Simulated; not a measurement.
# Angle-resolved view of monolayer T-HfS2

Aim: the bands that angle-resolved photoemission would see on monolayer T-HfS2, and the vacuum level.

Program: an electronic-structure code. Level of theory: DFT, PBEsol, plane-wave PAW, default files, scalar-relativistic, in the first sound run; inputs show where later runs differ. Results are calculated unless marked as measured.

## 1. Set-up

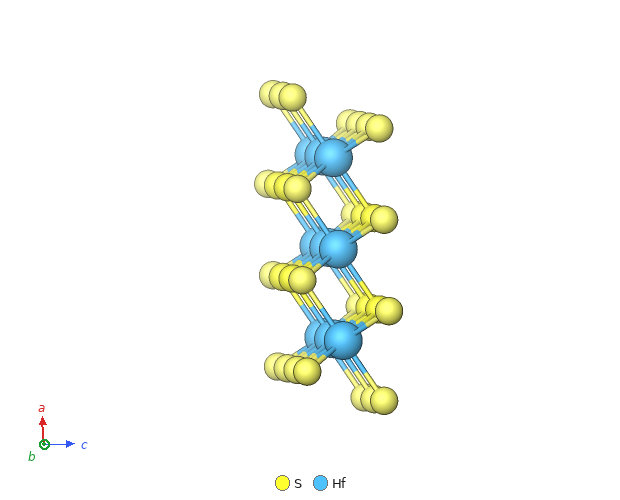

The cell as given, from the side, with the c axis across the page (sulfur yellow, hafnium blue). 2×2×1 cells are drawn. Some periodic images of atoms are drawn too.

The cell holds 3 atoms: 2 S and 1 Hf. Its edges and angles: a = 3.640 Å, b = 3.640 Å, c = 17.859 Å, α = 90.0°, β = 90.0°, γ = 120.0°. It derives from HfS2. How the cell was made: sheets cut from a layered crystal; 1 sheet. Regions: L1, 1 atom (1 S); L2, 1 atom (1 Hf); L3, 1 atom (1 S). Vacuum lies along c.

## 2. Relaxation

The cut or typed positions aren't at rest, and spectra shift with geometry, so the relaxation comes first. A dispersion term is on.

Input file input.yaml:

```yaml
crystal:
  lattice:
    - [3.63966418, 0.0, 0.0]
    - [-1.81983209, 3.152041641, 0.0]
    - [0.0, 0.0, 17.8588062143]
  atoms:
    - { symbol: S, position: [0.333333333, 0.666666667, 0.580039119] }
    - { symbol: Hf, position: [0.0, 0.0, 0.5] }
    - { symbol: S, position: [0.666666667, 0.333333333, 0.419960881] }
kpoints:
  mp_grid: { grid: [6, 6, 1] }
scf:
  occupations: { method: fermi_dirac, width: 0.02 }
  n_extra_bands: 8
hamiltonian:
  xc: pbesol
  pseudopotentials: { kind: paw }
  dispersion: d3bj
output:
  forces: true
  write_potential: true
  volumetric_format: []
relax:
  f_tol: 0.03
  max_steps: 45
```

Run with:

```
$ dft run input.yaml --threads 4 --pin off --max-ram 10240MiB --backend cpu --events-out ev --progress --plain --runs-dir out
```

Numbers of over 12 decimals in the logs are rounded to 6 here.

Log:

```text
scf.n_extra_bands = 8 over 19 filled bands (N_el = 38.0): the run solves 27 bands
Engine: dft, x86_64-unknown-linux-gnu
Pseudopotentials: kind: paw
Pseudopotential: S, paw, valence charge 6, recommended cutoff 420 eV (normal), S.paw
Pseudopotential: Hf, paw, valence charge 26, recommended cutoff 420 eV (normal), Hf.paw
Functional definition: PBEsol
  exchange = pbesol_x
  correlation = pbesol_c
Crystal: 3 atoms, lattice volume = 204.883 Å³
Basis set: ecut = 420 eV, 3923 PW (Γ), exchange–correlation on 50×50×240 points (8 copies of the dense FFT grid, shifted against one another)
Bands: 27, of which v1, the nominal top of the filled ones, is band 19 counted from 1 (18 counted from 0)
Symmetry: 12 space group operations
Space group: P-3m1 (ITA 164), of the structure as read, at distance tolerance 5.9e-5 Å
k-points: 7 of 36
Non-local potential: S, projectors of the file, l = 0: 2, l = 1: 2, l = 2: 2
Non-local potential: Hf, projectors of the file, l = 0: 3, l = 1: 2, l = 2: 2, l = 3: 3
PAW form: soft (Blöchl's): semilocal exchange-correlation on the pseudo side does not see the compensation charge
PAW frozen core: S, regenerated for the run's functional, and the local potential with it (the file was generated under x = pbe(κ = 0.804, μ = 0.219515), c = pbe(β = 0.066725))
PAW frozen core: Hf, regenerated for the run's functional, and the local potential with it (the file was generated under x = pbe(κ = 0.804, μ = 0.219515), c = pbe(β = 0.066725))
PAW one-centre angular grid: S, 110 points (default); XC on 64 Gauss nodes
PAW one-centre angular grid: Hf, 590 points (default); XC on 64 Gauss nodes
Initial density: superposition of atomic densities (neutral atoms: chi_scale 0, normalization atom), corrected by the library's trained network
Initial wavefunctions: pseudopotential atomic-orbital guess
Functional: x = pbesol(κ = 0.804, μ = 0.123457), c = pbesol(β = 0.046)
SCF iter   1: F=—  HF=-17373.079281 eV  |F-HF|=—  |Δ(HF+E_count)|=         —  Δρ=3.11e-3  dr2=3.77e-2  ethr=1.77e-3  ⟨swp⟩=8.4  Hψ=970  notcnv=0
preconditioner: auto → Resta (q_TF=auto, 2.060 Å⁻¹)  ε∞=2.1  [insulator: Δε(μ)=1.138 eV  Ē_g=13.379 eV  σ=0.020 eV  W_gap=1.00  n_scr=28 (ndim 8)  ℏωp=14.2 eV  f_vac=0.661  D(μ)=0.00/eV (n_scr^D=0)  ε∞_Penn≈2.1  vacuum switching on, ρ_ref=1.3e-2 e/Å³]
SCF iter   2: F=—  HF=-17373.071031 eV  |F-HF|=—  |Δ(HF+E_count)|=   8.25e-3  Δρ=8.98e-4  dr2=3.47e-3  ethr=9.93e-5  ⟨swp⟩=3.0  Hψ=395  notcnv=0  defer=22
SCF iter   3: F=—  HF=-17373.070693 eV  |F-HF|=—  |Δ(HF+E_count)|=   3.38e-4  Δρ=5.04e-4  dr2=4.07e-4  ethr=9.12e-6  ⟨swp⟩=2.0  Hψ=294  notcnv=0  defer=22
SCF iter   4: F=—  HF=-17373.070954 eV  |F-HF|=—  |Δ(HF+E_count)|=   2.61e-4  Δρ=2.02e-4  dr2=5.78e-5  ethr=1.07e-6  ⟨swp⟩=2.1  Hψ=298  notcnv=0  defer=22
SCF iter   5: F=—  HF=-17373.071058 eV  |F-HF|=—  |Δ(HF+E_count)|=   1.05e-4  Δρ=4.74e-5  dr2=3.56e-6  ethr=5.92e-8  ⟨swp⟩=9.9  Hψ=1637  notcnv=0
SCF iter   6: F=-17373.071062 eV  HF=-17373.071061 eV  |F-HF|=4.88e-7  |Δ(HF+E_count)|=   3.04e-6  Δρ=1.17e-5  dr2=1.83e-7  ethr=9.37e-9  ⟨swp⟩=9.4  Hψ=1480  notcnv=0
SCF 1 converged in 6 iterations: F = -17373.071062 eV  dr2 = 1.83e-7
  greatest PAW one-centre occupation: 0.998 electrons in one spin orbital (limit 2), on the Hf atom at site 1 (counted from 0), in its partial waves of l = 3
relax step   1: F+E_penalty+E_count = -17373.07106196 eV  Δ(F+E_penalty+E_count) = +0.000e0 eV  max|allowed force component| = 8.286e-2 eV/Å  Δτ_max = 0.0000 Å  (6 SCF iters, dr2 threshold 2.25e-5 eV, accepted)
Initial density: handed on by an earlier stage of this run
Initial wavefunctions: those handed on with the density
iter 1 solved again at ethr=4.40e-6 eV; its pass at ethr=3.10e-3 eV (dr2=1.67e-3 eV) is discarded
SCF iter   1: F=—  HF=-17373.071404 eV  |F-HF|=—  |Δ(HF+E_count)|=         —  Δρ=4.90e-4  dr2=1.78e-3  ethr=4.40e-6  ⟨swp⟩=2.0  Hψ=625  notcnv=0  defer=21
preconditioner: auto → Resta (q_TF=auto, 2.060 Å⁻¹)  ε∞=2.1  [insulator: Δε(μ)=1.266 eV  Ē_g=13.427 eV  σ=0.020 eV  W_gap=1.00  n_scr=28 (ndim 8)  ℏωp=14.2 eV  f_vac=0.662  D(μ)=0.00/eV (n_scr^D=0)  ε∞_Penn≈2.1  vacuum switching on, ρ_ref=1.3e-2 e/Å³]
SCF iter   2: F=—  HF=-17373.071063 eV  |F-HF|=—  |Δ(HF+E_count)|=   3.42e-4  Δρ=2.22e-4  dr2=2.04e-4  ethr=4.40e-6  ⟨swp⟩=2.0  Hψ=244  notcnv=0  defer=21
SCF iter   3: F=—  HF=-17373.071009 eV  |F-HF|=—  |Δ(HF+E_count)|=   5.37e-5  Δρ=9.51e-5  dr2=2.13e-5  ethr=5.37e-7  ⟨swp⟩=2.0  Hψ=271  notcnv=0  defer=21
SCF iter   4: F=—  HF=-17373.070977 eV  |F-HF|=—  |Δ(HF+E_count)|=   3.18e-5  Δρ=3.44e-5  dr2=2.31e-6  ethr=5.61e-8  ⟨swp⟩=2.0  Hψ=265  notcnv=0  defer=21
SCF iter   5: F=—  HF=-17373.070976 eV  |F-HF|=—  |Δ(HF+E_count)|=   7.63e-7  Δρ=9.53e-6  dr2=1.91e-7  ethr=6.09e-9  ⟨swp⟩=2.3  Hψ=301  notcnv=0  defer=21
SCF iter   6: F=-17373.070977 eV  HF=-17373.070977 eV  |F-HF|=5.48e-9  |Δ(HF+E_count)|=   3.26e-8  Δρ=2.08e-6  dr2=8.90e-9  ethr=2.63e-10  ⟨swp⟩=9.9  Hψ=1236  notcnv=0
SCF 2 converged in 6 iterations: F = -17373.070977 eV  dr2 = 8.90e-9
relax step   2: F+E_penalty+E_count = -17373.07097654 eV  Δ(F+E_penalty+E_count) = +8.543e-5 eV  max|allowed force component| = 8.910e-2 eV/Å  Δτ_max = 0.0146 Å  (6 SCF iters, rejected (line search))
SCF iter   1: F=—  HF=-17373.071480 eV  |F-HF|=—  |Δ(HF+E_count)|=         —  Δρ=4.92e-4  dr2=1.83e-3  ethr=4.69e-5  ⟨swp⟩=3.3  Hψ=415  notcnv=0  defer=22
preconditioner: auto → Resta (q_TF=auto, 2.060 Å⁻¹)  ε∞=2.1  [insulator: Δε(μ)=1.245 eV  Ē_g=13.389 eV  σ=0.020 eV  W_gap=1.00  n_scr=28 (ndim 8)  ℏωp=14.2 eV  f_vac=0.660  D(μ)=0.00/eV (n_scr^D=0)  ε∞_Penn≈2.1  vacuum switching on, ρ_ref=1.3e-2 e/Å³]
SCF iter   2: F=—  HF=-17373.071141 eV  |F-HF|=—  |Δ(HF+E_count)|=   3.38e-4  Δρ=2.25e-4  dr2=2.23e-4  ethr=4.83e-6  ⟨swp⟩=2.1  Hψ=289  notcnv=0  defer=21
SCF iter   3: F=—  HF=-17373.071086 eV  |F-HF|=—  |Δ(HF+E_count)|=   5.54e-5  Δρ=9.59e-5  dr2=2.12e-5  ethr=5.87e-7  ⟨swp⟩=2.6  Hψ=277  notcnv=0  defer=21
SCF iter   4: F=—  HF=-17373.071063 eV  |F-HF|=—  |Δ(HF+E_count)|=   2.33e-5  Δρ=3.33e-5  dr2=2.17e-6  ethr=5.57e-8  ⟨swp⟩=2.1  Hψ=279  notcnv=0  defer=21
SCF iter   5: F=—  HF=-17373.071062 eV  |F-HF|=—  |Δ(HF+E_count)|=   7.81e-7  Δρ=9.58e-6  dr2=1.77e-7  ethr=5.72e-9  ⟨swp⟩=2.4  Hψ=329  notcnv=0  defer=21
SCF iter   6: F=-17373.071062 eV  HF=-17373.071062 eV  |F-HF|=5.15e-9  |Δ(HF+E_count)|=   2.93e-8  Δρ=2.26e-6  dr2=1.05e-8  ethr=2.63e-10  ⟨swp⟩=9.9  Hψ=1213  notcnv=0
SCF 3 converged in 6 iterations: F = -17373.071062 eV  dr2 = 1.05e-8
relax step   3: F+E_penalty+E_count = -17373.07106200 eV  Δ(F+E_penalty+E_count) = -3.495e-8 eV  max|allowed force component| = 8.289e-2 eV/Å  Δτ_max = 0.0000 Å  (6 SCF iters, accepted)
[...]
relax step   4: F+E_penalty+E_count = -17373.07097561 eV  Δ(F+E_penalty+E_count) = +8.639e-5 eV  max|allowed force component| = 8.916e-2 eV/Å  Δτ_max = 0.0146 Å  (6 SCF iters, rejected (line search))
SCF iter   1: F=—  HF=-17373.071791 eV  |F-HF|=—  |Δ(HF+E_count)|=         —  Δρ=2.51e-4  dr2=4.75e-4  ethr=1.21e-5  ⟨swp⟩=3.0  Hψ=409  notcnv=0  defer=22
preconditioner: auto → Resta (q_TF=auto, 2.060 Å⁻¹)  ε∞=2.1  [insulator: Δε(μ)=1.260 eV  Ē_g=13.402 eV  σ=0.020 eV  W_gap=1.00  n_scr=28 (ndim 8)  ℏωp=14.2 eV  f_vac=0.661  D(μ)=0.00/eV (n_scr^D=0)  ε∞_Penn≈2.1  vacuum switching on, ρ_ref=1.3e-2 e/Å³]
SCF iter   2: F=—  HF=-17373.071693 eV  |F-HF|=—  |Δ(HF+E_count)|=   9.82e-5  Δρ=1.14e-4  dr2=5.56e-5  ethr=1.25e-6  ⟨swp⟩=2.1  Hψ=277  notcnv=0  defer=22
SCF iter   3: F=—  HF=-17373.071648 eV  |F-HF|=—  |Δ(HF+E_count)|=   4.43e-5  Δρ=4.87e-5  dr2=5.49e-6  ethr=1.46e-7  ⟨swp⟩=2.4  Hψ=269  notcnv=0  defer=22
SCF iter   4: F=—  HF=-17373.071647 eV  |F-HF|=—  |Δ(HF+E_count)|=   1.33e-6  Δρ=1.69e-5  dr2=5.51e-7  ethr=1.44e-8  ⟨swp⟩=2.1  Hψ=279  notcnv=0  defer=22
SCF iter   5: F=-17373.071647 eV  HF=-17373.071647 eV  |F-HF|=3.97e-9  |Δ(HF+E_count)|=   2.00e-7  Δρ=4.86e-6  dr2=4.57e-8  ethr=2.63e-10  ⟨swp⟩=10.1  Hψ=1342  notcnv=0
SCF 5 converged in 5 iterations: F = -17373.071647 eV  dr2 = 4.57e-8
relax step   5: F+E_penalty+E_count = -17373.07164694 eV  Δ(F+E_penalty+E_count) = -5.849e-4 eV  max|allowed force component| = 7.775e-4 eV/Å  Δτ_max = 0.0071 Å  (5 SCF iters, accepted)
NSCF: frozen V_eff on 7 k-points
the band table was solved once a step of the walk had ended and its energy, with any forces and stress, was formed, with the checks that follow a solve (1288 applications of the Hamiltonian). They found nothing against the state; the energy, forces and stress were not computed again (output.eigenvalues in the input reference)
SCF converged after 5 iterations
Free energy (F): -17373.071647 eV
Harris-Foulkes:  -17373.071647 eV  (|F-HF|=3.97e-9)
Internal energy: -17373.071647 eV  (E = F + TS)
E sigma→0 (E₀):  -17373.071647 eV
Fermi energy:    -0.784529 eV
--- Per-component energies (eV) ---
  E_band       = -600.663922
  E_kinetic    = 634.067760
  E_local      = -28937.854747  (includes V_loc(G=0)·N_el)
  E_nonlocal   = -1180.924512
  E_hartree    = 13955.916096
  E_xc         = -489.253484
  E_vxc        = -439.722397  (∫ρ·V_xc dr)
  E_paw        = -7974.731548  (= ΣΔE_a)
  E_vpaw       = 1411.952771  (= ΣTr[D̂ρ^β])
  E_aug_tail   = 0.000002  (compensation charges beyond the density's cutoff)
  E_ewald      = 6618.886703
  E_disp       = -0.552907  (pairwise vdW)
  E_core_change = 1.374990  (= ΣΔE_core)
  E_smearing   = -0.000000  (= −TS)
  E_closure    = 0.000000  (closes the sum)
  Σ components = -17373.071647   (vs F -17373.071647, Δ=0.00e0)
--- Forces (eV/Å), atoms counted from 1 ---
  atom   1  S     -0.00000000    -0.00000000     0.00077748
  atom   2  Hf    -0.00000000     0.00000000     0.00000000
  atom   3  S     -0.00000000     0.00000000    -0.00077748
  max |Σ_I F_I| component: 1.85e-17 eV/Å
--- Band table (eV; the first three rows and the last of 7) ---
  k-point 0: bands = [... 15 lower, -4.1420, -2.2419, -1.4079, -1.4079, 0.5703, 0.5703, 1.4024, 3.9501, ... 4 higher]
  k-point 1: bands = [... 15 lower, -3.9829, -2.9428, -2.0149, -1.8360, 0.4700, 1.3685, 1.9394, 3.4960, ... 4 higher]
  k-point 2: bands = [... 15 lower, -3.9267, -3.8280, -2.4892, -2.2312, 0.0088, 2.2681, 2.5449, 4.3147, ... 4 higher]
  k-point 6: bands = [... 15 lower, -4.9020, -3.2449, -3.2449, -3.1760, 1.2576, 2.2185, 2.2185, 4.5263, ... 4 higher]
--- Relaxed structure (5 steps of the walk, 3 accepted, 0 SCFs on fresh bases) ---
  F+E_penalty+E_count = -17373.07164694 eV   max|allowed force component| = 7.775e-4 eV/Å
  atoms:
    - { symbol: S, position: [0.333333, 0.666667, 0.579640] }
    - { symbol: Hf, position: [0, 0, 0.5] }
    - { symbol: S, position: [0.666667, 0.333333, 0.420360] }
```

Elapsed: 3.2 s, on 4 threads of Intel Xeon 6975P-C (Granite Rapids), shared host; peak memory 0.58 GiB; 9.7 s of CPU time.

Relaxation path:

```csv
step,energy less that of the first step (eV),largest force component (eV/Å)
1,0.0000,0.0829
2,0.0001,0.0891
3,0.0000,0.0829
4,0.0001,0.0892
5,-0.0006,0.0008
```

Relaxation steps 2, 4 were tried and not accepted.

Forces are held to the 12 operations that the run works with; a distortion that breaks them can't arise in this run.

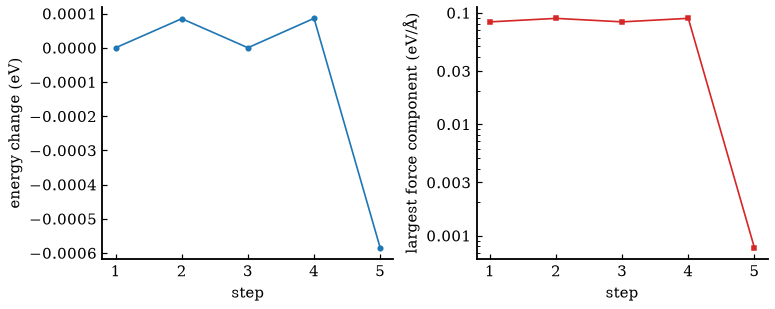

Energy and largest force along the relaxation.

The relaxed structure:

```xyz
3
Lattice="3.6397 0.0000 0.0000 -1.8198 3.1520 0.0000 0.0000 0.0000 17.8588" Properties=species:S:1:pos:R:3
S     0.0000    2.1014   10.3517
Hf    0.0000    0.0000    8.9294
S     1.8198    1.0507    7.5071
```

A gap read on the k-mesh alone can miss the band edges.

This step gave:

```
free energy                                                         : -17373.0716 eV
Fermi energy                                                        : -0.7845 eV
symmetry operations                                                 : 12
gap on the k-mesh                                                   : 1.255 eV
ionisation potential, upper face                                    : 6.386 eV
upper vacuum level less the lowest empty level (Kohn–Sham affinity) : 5.131 eV
ionisation potential, lower face                                    : 6.386 eV
```

## 3. Bands by layer

The main run: bands along the zone's path, the projected DOS and the planar potential.

Input file input.yaml:

```yaml
crystal:
  lattice:
    - [3.6396641799, 0.0, 0.0]
    - [-1.81983209, 3.1520416411, 0.0]
    - [0.0, 0.0, 17.8588062143]
  atoms:
    - { symbol: S, position: [0.3333333333, 0.6666666667, 0.5796403915] }
    - { symbol: Hf, position: [0.0, 0.0, 0.5] }
    - { symbol: S, position: [0.6666666667, 0.3333333333, 0.4203596085] }
kpoints:
  mp_grid: { grid: [12, 12, 1] }
scf:
  occupations: { method: fermi_dirac, width: 0.02 }
  n_extra_bands: 8
hamiltonian:
  xc: pbesol
  pseudopotentials: { kind: paw }
output:
  forces: true
  write_potential: true
  volumetric_format: []
  efg: { contact_densities: true }
  dos:
    projected: true
    de: 0.05
    e_range: [-30, 12]
    method: { smearing: { sigma: 0.12, scheme: gaussian } }
  eigenstates:
    kpoints:
      - [0.33333333, 0.33333333, 0.0]
      - [0.31666667, 0.31666667, 0.0]
      - [0.3, 0.3, 0.0]
      - [0.28333333, 0.28333333, 0.0]
      - [0.26666667, 0.26666667, 0.0]
      - [0.25, 0.25, 0.0]
      # [... 40 more points ...]
      - [0.36666667, 0.26666667, 0.0]
      - [0.35, 0.3, 0.0]
    e_range: [-8.0, 6.0]
    unfold:
      supercell_matrix: [[1, 0, 0], [0, 1, 0], [0, 0, 1]]
      layers:
        axis: 3
        edges: [0.196381, 0.44027, 0.466403, 0.533597, 0.55973, 0.803619]
```

Log:

```text
[...]
Hf: output.efg is read without spin–orbit coupling, which moves field gradients at and beside such atoms by some per cent and up to a factor of two; PAW files take it under magnetization.noncollinear and magnetization.spin_orbit
[...]
Crystal: 3 atoms, lattice volume = 204.883 Å³
Basis set: ecut = 420 eV, 3923 PW (Γ), exchange–correlation on 50×50×240 points (8 copies of the dense FFT grid, shifted against one another)
Bands: 27, of which v1, the nominal top of the filled ones, is band 19 counted from 1 (18 counted from 0)
Symmetry: 12 space group operations
[...]
k-points: 19 of 144
[...]
SCF iter   1: F=—  HF=-17372.539597 eV  |F-HF|=—  |Δ(HF+E_count)|=         —  Δρ=3.33e-3  dr2=4.34e-2  ethr=1.77e-3  ⟨swp⟩=8.5  Hψ=2728  notcnv=0  defer=2
[...]
SCF iter   8: F=-17372.530142 eV  HF=-17372.530142 eV  |F-HF|=3.17e-10  |Δ(HF+E_count)|=   8.93e-9  Δρ=2.57e-7  dr2=1.16e-10  ethr=1.18e-11  ⟨swp⟩=8.7  Hψ=3202  notcnv=0
SCF 1 converged in 8 iterations: F = -17372.530142 eV  dr2 = 1.16e-10
[...]
NSCF: frozen V_eff on 48 k-points
SCF converged after 8 iterations
an eigenvalue changed by more than its tolerance at an iteration that met the thresholds in force, so the SCF went on 1 time: the last check found none over its tolerance
Free energy (F): -17372.530142 eV
[...]
Internal energy: -17372.530142 eV  (E = F + TS)
E sigma→0 (E₀):  -17372.530142 eV
Fermi energy:    -0.787873 eV
[...]
--- Forces (eV/Å), atoms counted from 1 ---
  atom   1  S     -0.00000000     0.00000000     0.04376958
  atom   2  Hf    -0.00000000     0.00000000     0.00000000
  atom   3  S      0.00000000    -0.00000000    -0.04376958
  max |Σ_I F_I| component: 2.78e-17 eV/Å
--- PAW observables at the nuclei: V_zz in 10²¹ V/m², potentials from the cell's mean, atoms counted from 1 ---
  atom   1  S  V_zz =    -0.936464   η = 0.0000   by run symmetry: allowed
            electrostatic potential = -1624.885290 V   contact ρ = 19700.415793 e/Å³
  atom   2  Hf V_zz =    -1.816721   η = 0.0000   by run symmetry: allowed
            electrostatic potential = -14162.289342 V   contact ρ = 7519051.152238 e/Å³
  atom   3  S  V_zz =    -0.936464   η = 0.0000   by run symmetry: allowed
            electrostatic potential = -1624.885290 V   contact ρ = 19700.415793 e/Å³
--- Band table (eV; the first three rows and the last of 19) ---
  k-point 0: bands = [... 15 lower, -4.1434, -2.2453, -1.4125, -1.4125, 0.5743, 0.5743, 1.4067, 3.9490, ... 4 higher]
  k-point 1: bands = [... 15 lower, -4.0979, -2.0803, -1.9332, -1.6230, 0.6130, 0.8377, 1.5740, 3.8764, ... 4 higher]
  k-point 2: bands = [... 15 lower, -3.9845, -2.9454, -2.0181, -1.8395, 0.4732, 1.3714, 1.9427, 3.4969, ... 4 higher]
  k-point 18: bands = [... 15 lower, -4.9039, -3.2470, -3.2470, -3.1791, 1.2623, 2.2209, 2.2209, 4.5286, ... 4 higher]
```

Wall time 5.1 s (4 threads); peak memory 0.68 GiB; 16 s of CPU time.

In the SCF lines HF is the Harris–Foulkes energy and dr2 the Hartree energy of the density residual, in eV; the loop may stop once dr2 is under the threshold and the program's other checks hold. Hψ counts applications of the Hamiltonian.

This step gave:

```
free energy                                                         : -17372.5301 eV
Fermi energy                                                        : -0.7879 eV
gap on the k-mesh                                                   : 1.262 eV
zero of energy                                                      : valence-band maximum
share of occupied states in no projected shell                      : 0.0049 of the occupied states in the window
ionisation potential, upper face                                    : 6.39 eV
upper vacuum level less the lowest empty level (Kohn–Sham affinity) : 5.128 eV
ionisation potential, lower face                                    : 6.39 eV
```

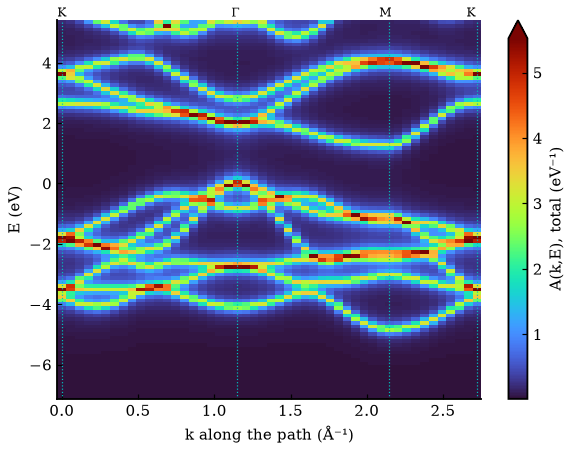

A(k,E), total over k along the path and E. Zero: valence-band maximum.

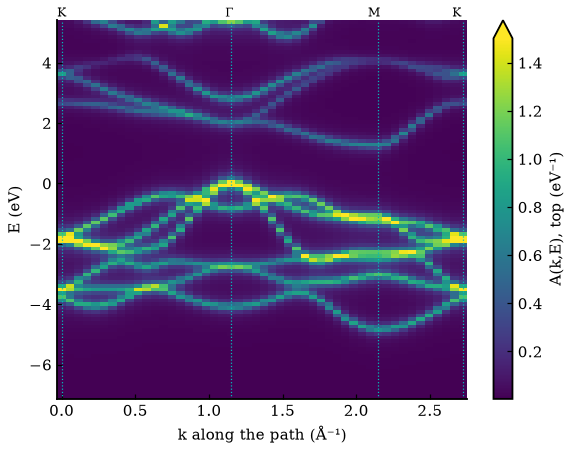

A(k,E), top over k along the path and E. Zero: valence-band maximum.

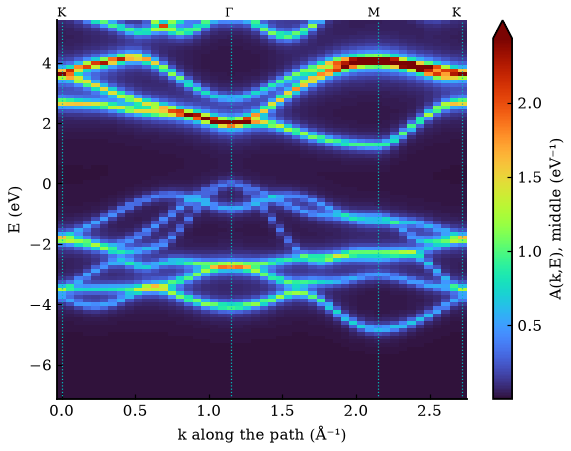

A(k,E), middle over k along the path and E. Zero: valence-band maximum.

[end of part 1 of 3]

[Logs are printed without paths, hosts, clocks, repeated set-up lines and the standing remarks that a program may print on its own settings, such as how far it seeks lower states.]

[Hosts, paths, dates, database ids (printed as entryN), source tags and the programs' standing remarks are cut or masked in the printed files.]

[Maps of the electrostatic potential energy from the program leave out the sawtooth potential of an applied field or a dipole correction, so their vacuum need not be flat; work functions include it.]
